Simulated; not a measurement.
# Optical spectrum of BaTiO3, level by level

Aim: to see which settings the spectrum of BaTiO3 depends on, and what each costs.

Method: DFT, PBE, plane-wave PAW, default files, scalar-relativistic, independent-particle optical response without local fields.

In doubt: masses and optical values from hybrid runs of this build are listed as unsure, which bears on optical spectra.

## Step 1: Set-up

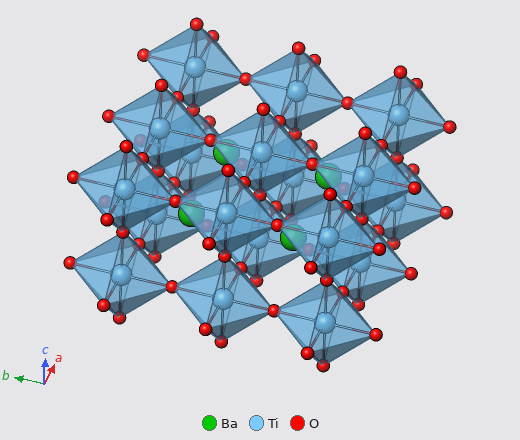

The starting structure, seen from a free direction (barium green, titanium blue, oxygen red). 2×2×1 cells are drawn. Some periodic images of atoms are drawn too.

## Step 2: Spectrum

With the density converged, the vertical transitions are summed over the zone.

Input file input.yaml:

```yaml
crystal:
  lattice:
    - [4.006, 0.0, 0.0]
    - [0.0, 4.006, 0.0]
    - [0.0, 0.0, 4.006]
  atoms:
    - { symbol: Ba, position: [0.5, 0.5, 0.5] }
    - { symbol: Ti, position: [0.0, 0.0, 0.0] }
    - { symbol: O, position: [0.0, 0.0, 0.5] }
    - { symbol: O, position: [0.0, 0.5, 0.0] }
    - { symbol: O, position: [0.5, 0.0, 0.0] }
kpoints:
  mp_grid: { grid: [6, 6, 6] }
scf:
  occupations: { method: fixed }
hamiltonian:
  xc: pbe
  pseudopotentials: { kind: paw }
output:
  optics:
    e_range: [0, 20]
    de: 0.05
    sigma: 0.1
    nscf_kmesh: { grid: [6, 6, 6] }
    bands: { spectra_wanted_up_to: 20 }
```

Run with:

```sh
> dft run input.yaml --threads 4 --pin off --max-ram 8192MiB --backend cpu --events-out ev --progress --plain --runs-dir out
```

Numbers of over 12 decimals in the logs are rounded to 6 here.

What it wrote:

```text
[...]
Crystal: 5 atoms, lattice volume = 64.288 Å³
Basis set: ecut = 420 eV, 1237 PW (Γ)
Bands: 25, of which v1, the nominal top of the filled ones, is band 20 counted from 1 (19 counted from 0)
[...]
Space group: Pm-3m (ITA 221), of the structure as read, at distance tolerance 4.0e-5 Å
k-points: 20 of 216
[...]
preconditioner: auto → Resta (q_TF=auto, 2.521 Å⁻¹)  ε∞=5.9  [insulator: Δε(μ)=1.791 eV  Ē_g=11.812 eV  n_scr=18 (ndim 8)  ℏωp=26.2 eV  f_vac=0.000  ε∞_Penn≈5.9]
[...]
SCF 1 converged in 9 iterations: F = -10159.562211 eV  dr2 = 1.75e-12
[...]
SCF converged after 9 iterations
Free energy (F): -10159.562211 eV
[...]
Fermi energy:    10.266221 eV
[...]
(head of the table of spectra)
# eps_inf(xx yy zz) = 6.835519 6.835519 6.835519
# eps_inf_bands = all
# eps_inf_summed_bands(xx yy zz) = 6.755895 6.755895 6.755895
# eps_inf_completed(xx yy zz) = 6.835519 6.835519 6.835519
# k_sum = mesh_cells
# eps2_relative_error = 0.0012
# eps_inf_relative_error = 0.0039
# f_sum_n_eff(xx yy zz) = 26.481753 26.481753 26.481753 of n_electrons = 40.000000
# f_sum_n_eff_momentum_only(xx yy zz) = 23.097170 23.097170 23.097170
# n_bands = 56
# n_bands_set_by = photon_energy
# valid_up_to_ev = 26.979142
# evaluated_top_ev = 87.950000
# all_electron_strengths = true
# band_completion = completed
# lanczos_steps = 7
# wanted_up_to_ev = 20.000000
# change_inside_cells = 0.0009 (estimated)
```

The job ended after 14 s (4 threads of Intel Xeon Platinum 8259CL at 2.50GHz (Skylake/Cascade Lake), shared host; peak memory 0.87 GiB; 51 s of CPU time).

This step gave:

| Property | Result |
| --- | --- |
| electronic dielectric constant ε∞, mean over x, y and z (by symmetry where fewer were run) | 6.836 |
| absorption onset, first axis (α over 10⁴ cm⁻¹, or the direct gap if that lies higher) | 1.933 eV |
| main peak of Im epsilon, first axis | 4.251 eV |
| centre of weight of the strongest loss peak in the window | 13.36 eV |
| photocurrent from vertical transitions in a film 500 nm thick on a perfect mirror (two passes), AM1.5G, no front reflection, all carriers collected | 15.83 mA/cm² |
| least direct gap on the mesh | 1.913 eV |
| bands summed | 56 |
| spectra valid up to | 26.98 eV |
| program's estimate of the k-sum error in Im epsilon | 0.12 % |
| electrons in the f-sum | 26.48 |

The Im ε, any direction by photon energy; read off at these points:

```
photon energy (eV)  Im ε, any direction
               1.0                    0
               2.0                0.578
               3.0                 4.12
               4.0                 9.59
               4.2                 9.67
               5.0                 3.56
               6.0                 2.52
               7.0                 4.64
               8.0                 3.83
               8.8                 5.41
               9.0                 4.80
              10.0                 4.71
              11.0                 3.58
              12.0                 2.68
              13.0                 1.17
              14.0                0.768
              15.0                0.446
              16.0                 1.16
              17.0                 2.10
              18.0                 4.14
              19.0                 5.05
              20.0                 2.22
```

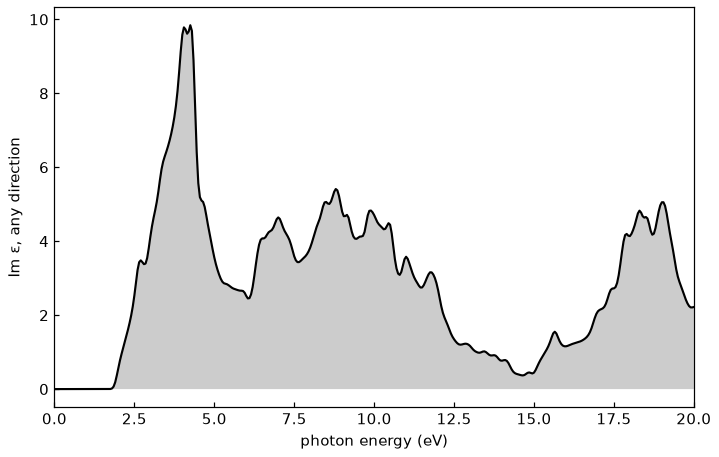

Im ε, any direction against photon energy.

The most distinct maxima of the Im ε, any direction lie at 4.25, 7.00, 8.80 and 19.05 eV, the highest at 4.25 eV. 

## Step 3: Base functional on a coarse mesh, 5×5×5

To tell the functional's effect from that of the sum over k, the base functional is repeated as a sum at the points of a coarse mesh.

input.yaml, the sections that differ from step 2:

```yaml
kpoints:
  mp_grid: { grid: [4, 4, 4] }
scf:
  occupations: { method: fixed }
  n_extra_bands: 18
output:
  optics:
    e_range: [0, 12]
    de: 0.05
    sigma: 0.2
    nscf_kmesh: { grid: [5, 5, 5] }
    kdotp_interpolation: "off"
    bands: scf
# crystal, hamiltonian: as in step 2
```

What it wrote:

```text
[...]
Crystal: 5 atoms, lattice volume = 64.288 Å³
Basis set: ecut = 420 eV, 1237 PW (Γ)
Bands: 38, of which v1, the nominal top of the filled ones, is band 20 counted from 1 (19 counted from 0)
[...]
k-points: 10 of 64
[...]
SCF 1 converged in 10 iterations: F = -10159.545871 eV  dr2 = 5.55e-14
[...]
SCF converged after 10 iterations
Free energy (F): -10159.545871 eV
[...]
Fermi energy:    10.270377 eV
[...]
(head of the table of spectra)
# eps_inf(xx yy zz) = 6.630657 6.630657 6.630657
# eps_inf_bands = summed_by_request
# eps_inf_summed_bands(xx yy zz) = 6.630657 6.630657 6.630657
# k_sum = mesh_points (output.optics.kdotp_interpolation: off)
# eps_inf_relative_error = 0.0702
# f_sum_n_eff(xx yy zz) = 18.396815 18.396815 18.396815 of n_electrons = 40.000000
# f_sum_n_eff_momentum_only(xx yy zz) = 16.325215 16.325215 16.325215
# n_bands = 38
# valid_up_to_ev = 11.129295
# evaluated_top_ev = 70.800000
# all_electron_strengths = true
```

It took 2.5 s on 4 threads; peak memory 0.4 GiB.

Numbers from this step:

| Property | Result |
| --- | --- |
| electronic dielectric constant ε∞, mean over x, y and z (by symmetry where fewer were run) | 6.631 |
| centre of weight of the strongest loss peak in the window | 5.763 eV |
| least direct gap on the mesh | 1.896 eV |
| bands summed | 38 |
| spectra valid up to | 11.13 eV |
| electrons in the f-sum | 18.40 |

The sum runs over mesh points 0.31 Å⁻¹ apart with no interpolation, so peaks are partly noise of the mesh, and static values can be far off.

The runs together. The Im ε by photon energy; read off at these points:

```
photon energy (eV)  base run  base functional on a coarse mesh, 5×5×5
               1.0         0                                        0
               2.0     0.578                                     1.83
               3.0      4.12                                     2.19
               4.0      9.59                                     8.94
               4.2      9.67                                     10.7
               5.0      3.56                                     4.50
               6.0      2.52                                     1.26
               7.0      4.64                                     2.48
               8.0      3.83                                     2.28
               8.6      5.01                                     7.20
               8.8      5.41                                     6.04
               9.0      4.80                                     4.53
              10.0      4.71                                     4.98
              11.0      3.58                                     4.29
              12.0      2.68                                        -
              13.0      1.17                                        -
              14.0     0.768                                        -
              15.0     0.446                                        -
              16.0      1.16                                        -
              17.0      2.10                                        -
              18.0      4.14                                        -
              19.0      5.05                                        -
              20.0      2.22                                        -
```

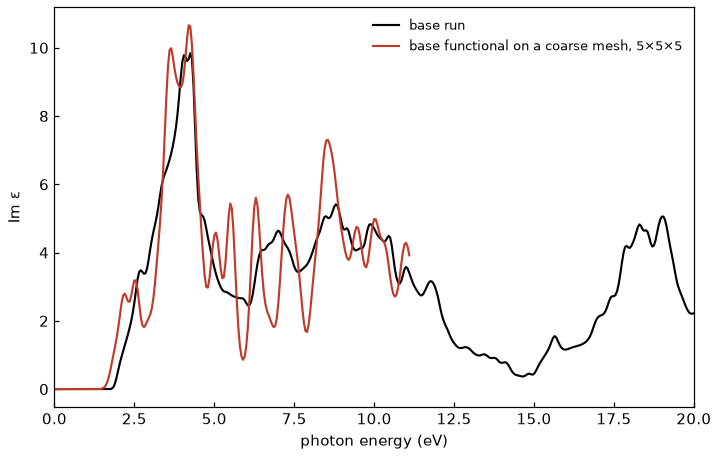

Im ε against photon energy.

ε∞ goes from 6.84 to 6.63 and the least direct gap goes from 1.91 to 1.90 eV, in 18 % of the base run's time. The lines are 0.2 eV wide here and 0.1 eV there, which moves peaks by itself. This run lacks the estimate for the higher bands; the summed bands alone gave 6.76 in the other.

## Step 4: Hybrid HSE06

With a share of exact exchange the empty bands move up; the electron-hole attraction is still left out at this level.

This step: DFT, HSE06, plane-wave PAW, default files, scalar-relativistic, independent-particle optical response without local fields.

Changes to input.yaml since step 3:

```diff
@@ -17,3 +17,3 @@
 hamiltonian:
-  xc: pbe
+  xc: hse06
   pseudopotentials: { kind: paw }
@@ -25,3 +25,2 @@
     nscf_kmesh: { grid: [5, 5, 5] }
-    kdotp_interpolation: "off"
     bands: scf
```

What it wrote:

```text
[...]
Crystal: 5 atoms, lattice volume = 64.288 Å³
Basis set: ecut = 420 eV, 1237 PW (Γ)
Bands: 38, of which v1, the nominal top of the filled ones, is band 20 counted from 1 (19 counted from 0)
[...]
k-points: 10 of 64
[...]
SCF 4 converged in 6 iterations: F = -10163.423067 eV  dr2 = 4.23e-13
[...]
Free energy (F): -10163.423067 eV
[...]
Fermi energy:    9.247704 eV
[...]
(head of the table of spectra)
# eps_inf(xx yy zz) = 4.673932 4.673932 4.673932
# eps_inf_bands = summed_by_request
# eps_inf_summed_bands(xx yy zz) = 4.673932 4.673932 4.673932
# k_sum = mesh_points (a hybrid's exchange is known at the k-points alone)
# f_sum_n_eff(xx yy zz) = 20.876699 20.876699 20.876699 of n_electrons = 40.000000
# f_sum_n_eff_momentum_only(xx yy zz) = 14.591015 14.591015 14.591015
# n_bands = 38
# valid_up_to_ev = 11.925610
# evaluated_top_ev = 77.500000
# all_electron_strengths = true
```

It took 5.9 min on 4 threads; peak memory 1.4 GiB; 21 min of CPU time.

Numbers from this step:

- electronic dielectric constant ε∞, mean over x, y and z (by symmetry where fewer were run): 4.674
- centre of weight of the strongest loss peak in the window: 7.256 eV
- least direct gap on the mesh: 3.275 eV
- spectra valid up to: 11.93 eV
- electrons in the f-sum: 20.88

The sum runs over mesh points 0.31 Å⁻¹ apart with no interpolation, so peaks are partly noise of the mesh and static values carry its error.

The Im ε has structure finer than the step of the table below, so its rows give means over 1 eV, whole bins alone (the curve runs from 0 to 11.1 eV). Peaks (eV: height): yardstick 4.2: 10.7, 5.0: 4.58, 5.5: 5.44, 6.3: 5.61, 7.3: 5.70, 8.6: 7.31, 10.0: 4.98; hybrid HSE06 5.2: 7.76, 5.8: 8.67, 6.5: 4.17, 7.0: 4.88, 7.9: 4.79, 8.9: 5.15, 10.3: 7.15.

The runs together. The Im ε by photon energy; means over each step:

```
photon energy (eV)  yardstick  hybrid HSE06
                 1     8.9e-4             0
                 2       1.65             0
                 3       3.44         0.303
                 4       9.29          1.44
                 5       4.04          5.17
                 6       3.28          5.87
                 7       3.48          2.80
                 8       3.79          2.60
                 9       5.22          3.38
                10       4.26          4.31
```

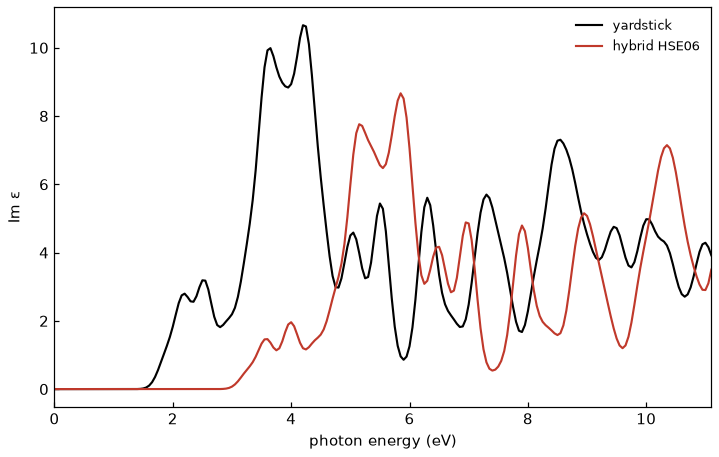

Im ε against photon energy.

Against “base functional on a coarse mesh, 5×5×5”: ε∞ goes from 6.63 to 4.67, the least direct gap goes from 1.90 to 3.27 eV and the centre of weight of the strongest loss peak goes from 5.76 to 7.26 eV, at 139 times that run's time.

## Step 5: Functional LDA

Another local or semilocal functional on the same cell shows how much of the result is the choice of functional.

This step: DFT, LDA, plane-wave PAW, default files, scalar-relativistic, independent-particle optical response without local fields.

Changes to input.yaml since step 4:

```diff
@@ -12,8 +12,7 @@
 kpoints:
-  mp_grid: { grid: [4, 4, 4] }
+  mp_grid: { grid: [6, 6, 6] }
 scf:
   occupations: { method: fixed }
-  n_extra_bands: 18
 hamiltonian:
-  xc: hse06
+  xc: lda
   pseudopotentials: { kind: paw }
@@ -21,6 +20,6 @@
   optics:
-    e_range: [0, 12]
+    e_range: [0, 20]
     de: 0.05
-    sigma: 0.2
-    nscf_kmesh: { grid: [5, 5, 5] }
-    bands: scf
+    sigma: 0.1
+    nscf_kmesh: { grid: [6, 6, 6] }
+    bands: { spectra_wanted_up_to: 20 }
```

What it wrote:

```text
[...]
Crystal: 5 atoms, lattice volume = 64.288 Å³
Basis set: ecut = 420 eV, 1237 PW (Γ)
Bands: 25, of which v1, the nominal top of the filled ones, is band 20 counted from 1 (19 counted from 0)
[...]
k-points: 20 of 216
[...]
SCF 1 converged in 10 iterations: F = -9904.391602 eV  dr2 = 3.87e-13
[...]
SCF converged after 10 iterations
Free energy (F): -9904.391602 eV
[...]
Fermi energy:    9.884184 eV
[...]
(head of the table of spectra)
# eps_inf(xx yy zz) = 7.040067 7.040067 7.040067
# eps_inf_bands = all
# eps_inf_summed_bands(xx yy zz) = 6.960832 6.960832 6.960832
# eps_inf_completed(xx yy zz) = 7.040067 7.040067 7.040067
# k_sum = mesh_cells
# eps2_relative_error = 0.0012
# eps_inf_relative_error = 0.0039
# f_sum_n_eff(xx yy zz) = 26.510548 26.510548 26.510548 of n_electrons = 40.000000
# f_sum_n_eff_momentum_only(xx yy zz) = 23.234068 23.234068 23.234068
# n_bands = 56
# n_bands_set_by = photon_energy
# valid_up_to_ev = 26.752359
# evaluated_top_ev = 87.100000
# all_electron_strengths = true
# band_completion = completed
# lanczos_steps = 7
# wanted_up_to_ev = 20.000000
# change_inside_cells = 0.0009 (estimated)
```

The job ended after 14 s (4 threads; peak memory 0.88 GiB).

This step gave:

```
electronic dielectric constant ε∞, mean over x, y and z (by symmetry where fewer were run)                                                          : 7.040
absorption onset, first axis (α over 10⁴ cm⁻¹, or the direct gap if that lies higher)                                                               : 1.845 eV
main peak of Im epsilon, first axis                                                                                                                 : 4.237 eV
centre of weight of the strongest loss peak in the window                                                                                           : 13.37 eV
photocurrent from vertical transitions in a film 500 nm thick on a perfect mirror (two passes), AM1.5G, no front reflection, all carriers collected : 18.07 mA/cm²
least direct gap on the mesh                                                                                                                        : 1.824 eV
bands summed                                                                                                                                        : 56
spectra valid up to                                                                                                                                 : 26.75 eV
electrons in the f-sum                                                                                                                              : 26.51
```

The runs together. Im ε against photon energy; read off at these points:

```
photon energy (eV)  base run  functional LDA
               1.0         0               0
               2.0     0.578           0.956
               3.0      4.12            4.57
               4.0      9.59            9.75
               4.2      9.67            9.63
               5.0      3.56            3.55
               6.0      2.52            2.60
               7.0      4.64            4.80
               8.0      3.83            4.15
               8.8      5.41            5.62
               9.0      4.80            4.77
              10.0      4.71            4.81
              11.0      3.58            3.60
              12.0      2.68            2.70
              13.0      1.17            1.20
              14.0     0.768           0.832
              15.0     0.446           0.888
              16.0      1.16            1.22
              17.0      2.10            2.19
              18.0      4.14            4.26
              19.0      5.05            4.93
              20.0      2.22            1.81
```

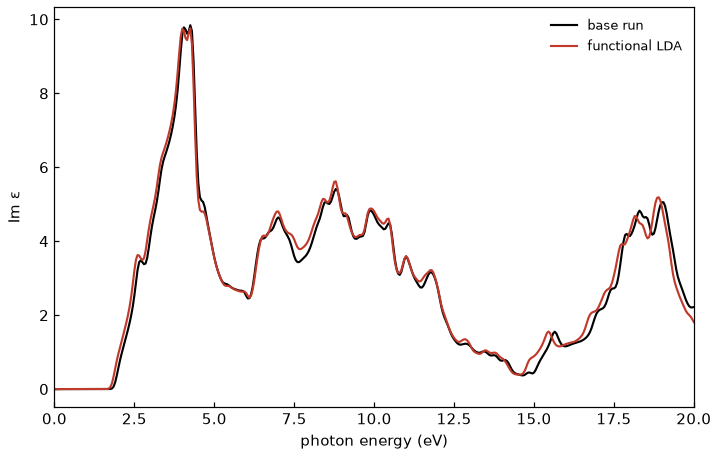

Im ε against photon energy.

ε∞ goes from 6.84 to 7.04, the least direct gap goes from 1.91 to 1.82 eV, the onset goes from 1.93 to 1.85 eV and the main peak goes from 4.25 to 4.24 eV, at about the same cost.

(Continued in part 2 of 2.)

[Logs are printed without paths, hosts, clocks, repeated set-up lines and the standing remarks that a program may print on its own settings, such as how far it seeks lower states.]

[Hosts, paths, dates, database ids (printed as entryN), source tags and the programs' standing remarks are cut or masked in the printed files.]
